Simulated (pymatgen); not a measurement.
# LiGaN₄H₈ in two crystal structures

LiGaN₄H₈ is shown here in two structures: monoclinic P2₁ with a = 6.191 Å, b = 7.985 Å, c = 6.601 Å and β = 104.1°, and monoclinic P2₁/c with a = 6.239 Å, b = 14.071 Å, c = 9.166 Å and β = 130.7°; both cells were computed by DFT. Both X-ray powder patterns were calculated from the crystal structure from 1° to 30° for Cu Kα₁ radiation (1.5406 Å) (kinematic theory, neutral, spherical atoms, B factors of 0.6 to 1.2 Å²). Lines under 2 % of the strongest are left out.

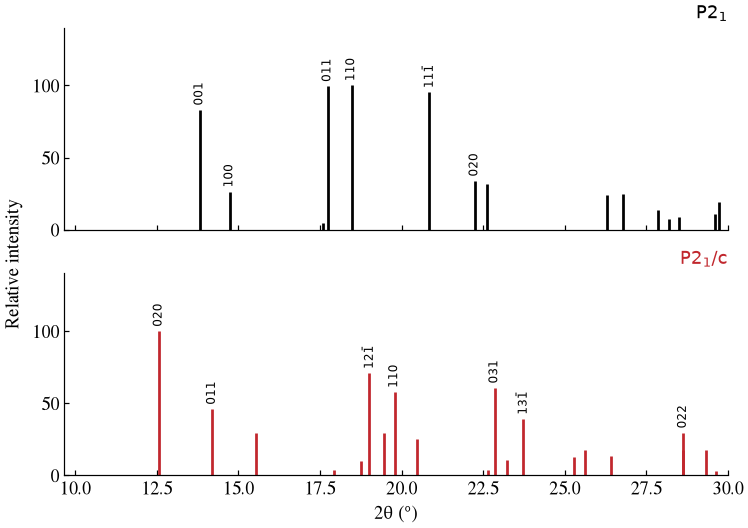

A line at 12.57° (100 %) points to P2₁/c: P2₁ has none within 0.6° of it. The P2₁ form takes 11.3 Å³ an atom, the P2₁/c form 10.9 Å³. The simulation doesn't tell which of the two is stable.

Run times and hardware (pymatgen, X-ray powder pattern, LiGaH8N4): 2 runs, 1.6 to 2 s each, on 1 thread of Arm Neoverse V1, shared host.
